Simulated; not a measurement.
# CH$_{7}$BSi: single-point calculation

CH$_{7}$BSi, computed with RHF-CCSD(T), frozen core/def2-TZVPP.

The geometry comes from this level: PBE0-D4/def2-TZVP.

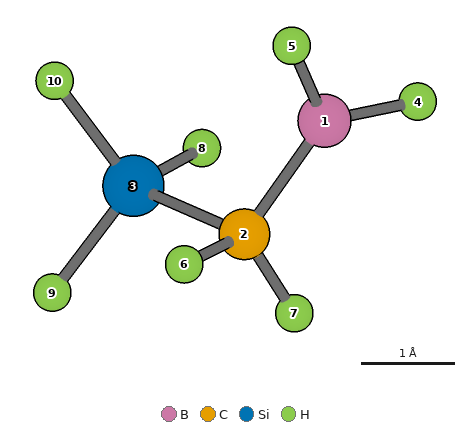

Figure 1. The input geometry (ball-and-stick view, seen at a tilt; atoms are numbered from 1 in the order of the input).

## Input file
```yaml
crystal:
  periodic: [false, false, false]
  atoms:
    - {symbol: B, position_ang: [-0.252570, -0.771260, -1.393683]}
    - {symbol: C, position_ang: [0.427107, -0.685683, -0.023458]}
    - {symbol: Si, position_ang: [-0.092335, 0.976351, 0.727209]}
    - {symbol: H, position_ang: [-1.358024, -1.220909, -1.499736]}
    - {symbol: H, position_ang: [0.280277, -0.322387, -2.368361]}
    - {symbol: H, position_ang: [1.519941, -0.640749, -0.050771]}
    - {symbol: H, position_ang: [0.091619, -1.428120, 0.706855]}
    - {symbol: H, position_ang: [-1.566755, 1.042804, 0.897230]}
    - {symbol: H, position_ang: [0.550035, 1.119161, 2.059624]}
    - {symbol: H, position_ang: [0.339823, 2.106207, -0.135376]}
basis:
  gaussian: {orbitals: def2-TZVPP}
correlation: {method: ccsd_t}
```

Run on 2 threads of Arm Neoverse V1, 23 GiB of memory available, shared host.

Launched with:
```bash
dft run in.yaml --threads 2 --pin off --events-out ev --progress --plain --max-ram 4352MiB
```

## The program's output
```
Functional definition: HF
  name "HF"
  cite "Fock, Z. Phys. 61, 126 (1930) doi:10.1007/BF01340294"
  parent pbe
  exchange = exact_x
  correlation = 0
1140 factors; integrals over basis functions are off by at most 1.2e-3 eV
mean field evaluation 1: about -9673.3564 eV, gradient 2.8e1 eV
mean field evaluation 2: about -9673.3582 eV, gradient 2.8e1 eV
mean field evaluation 4: about -9675.7719 eV, gradient 3.1e0 eV
mean field evaluation 8: about -9675.8119 eV, gradient 1.3e-1 eV
mean field evaluation 16: about -9675.8099 eV, gradient 3.8e-1 eV
mean field -9675.81203256 eV, -355.5795336955 hartree, gradient 3.4e-6 eV, S^2 0.000000; 0 other end points of the search recorded, 0 dependent functions left out
7 core orbitals not correlated: weight in the atoms' cores, before any rotation towards them, 1.000 or more for the frozen orbitals, at most 0.000 for the correlated occupied ones
reference -9675.81203256 eV, -355.5795336955 hartree; 9, 9 occupied and 186, 186 virtual orbitals, 1140 factors
second order -11.22218387 eV of doubles, -0.00000000 eV of singles
cycle   1  -12.15710045 eV  change   -9.3e-1 eV  update   7.6e-2
cycle   2  -12.53963680 eV  change   -3.8e-1 eV  update   2.4e-2
cycle   3  -12.57654659 eV  change   -3.7e-2 eV  update   8.5e-3
cycle   4  -12.57221311 eV  change    4.3e-3 eV  update   2.8e-3
cycle   5  -12.57152428 eV  change    6.9e-4 eV  update   1.1e-3
cycle   6  -12.57134794 eV  change    1.8e-4 eV  update   3.8e-4
cycle   7  -12.57134153 eV  change    6.4e-6 eV  update   1.3e-4
cycle   8  -12.57137345 eV  change   -3.2e-5 eV  update   5.8e-5
cycle   9  -12.57137228 eV  change    1.2e-6 eV  update   1.9e-5
perturbative correction -0.43170393 eV, -0.0158648268 hartree
Total energy: -9688.81510876 eV, -356.0573879323 hartree
```

## Summary

```json
{"quantity": "outcome", "value": "converged"}
{"quantity": "total energy", "value": "−9688.8151 eV"}
{"quantity": "mean-field energy", "value": "−9675.8120 eV"}
{"quantity": "CCSD correlation", "value": "−12.5714 eV"}
{"quantity": "(T) correction", "value": "−0.4317 eV"}
{"quantity": "T1 diagnostic", "value": "0.011"}
{"quantity": "SCF solution under orbital rotations", "value": "stable"}
{"quantity": "wall time", "value": "42 s (CPU time 82 s)"}
{"quantity": "peak memory", "value": "2.4 GiB"}
```
